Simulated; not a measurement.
The system is KMnP, space group P4/nmm.

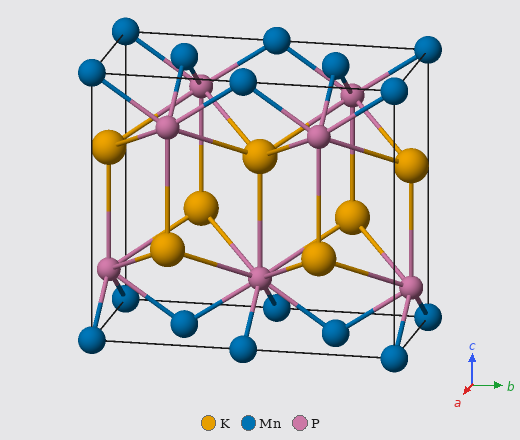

The structure (potassium orange, manganese blue, phosphorus pink). Some periodic images of atoms are drawn too.

```xyz
12
Lattice="4.2750 0.0000 0.0000 0.0000 8.5500 0.0000 0.0000 0.0000 7.6680" Properties=species:S:1:pos:R:3 pbc="T T T"
K     2.1375    0.0000    4.9382
K     2.1375    4.2750    4.9382
K     0.0000    2.1375    2.7298
K     0.0000    6.4125    2.7298
Mn    0.0000    0.0000    0.0000
Mn    0.0000    4.2750    0.0000
Mn    2.1375    2.1375    0.0000
Mn    2.1375    6.4125    0.0000
P     2.1375    0.0000    1.4416
P     2.1375    4.2750    1.4416
P     0.0000    2.1375    6.2264
P     0.0000    6.4125    6.2264
```

Computed with an electronic-structure code: PBEsol; plane-wave spin-polarised DFT, collinear, default PAW files, self-consistent single point. Settings: cutoff 420 eV, 10×5×6 k-mesh, Fermi-Dirac occupations, smearing width 0.1 eV, initial order antiferro q=(0,1/2,0) +-+-, supercell matrix ([1, 0, 0], [0, 2, 0], [0, 0, 1]), start orbitals atoms, PAW set soft 2, starting moments 0 0 0 0 3.5 -3.5 3.5 -3.5 0 0 0 0 μB. Functional: PBEsol. The cell is a database entry; whether it is the phase that this substance takes at low temperature was not checked, so the results belong to this structure alone.

In doubt: warnings of the run leave room for a lower electronic state, so energies may not be the lowest and differences between runs may mislead.

Q: Predict the site moment.

Opposed moments of equal size cancel, so the cell has no net moment. Symmetry leaves 3 kinds of site among the 12 atoms, and equivalent atoms carry values of equal size. Of the site moment by atom, the largest in size is 3.76 μB, on Mn5.

Site moment by atom:

```csv
atom,site moment (μB)
K1,0.00
K2,0.00
K3,0.00
K4,0.00
Mn5,3.76
Mn6,-3.76
Mn7,3.76
Mn8,-3.76
P9,0.01
P10,-0.01
P11,0.01
P12,-0.01
```

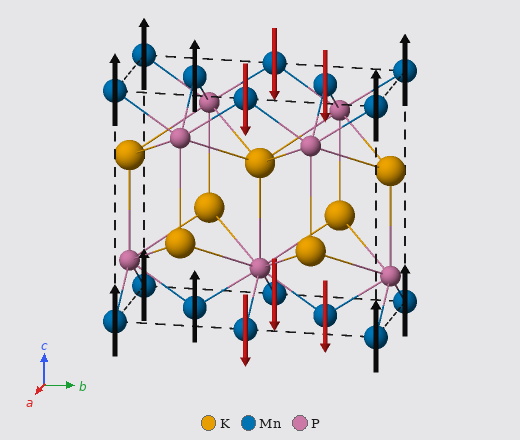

Site moment as arrows, the longest 3.76 μB. Up and down stand for the sign. Arrows give size and sign along the axis of quantisation, drawn up and down the page. The two directions have two colours.

Cost of the run (SCF, PBEsol, spin-polarised, KMnP, 12 atoms, k-mesh 10×5×6, cutoff 420 eV): 47 s of wall time on 4 threads of Intel Xeon 6975P-C (Granite Rapids), shared host.

[Logs and program files are shortened in this print: banners, set-up blocks, solver, clock and traceback lines can be left out without a mark of their own.]

[Logs are printed without paths, hosts, clocks, repeated set-up lines and the standing remarks that a program may print on its own settings, such as how far it seeks lower states.]

[Hosts, paths, dates, database ids (printed as entryN), source tags and the programs' standing remarks are cut or masked in the printed files.]

[Where a cell is said to come from a database of computed structures, the database is the Materials Project.]
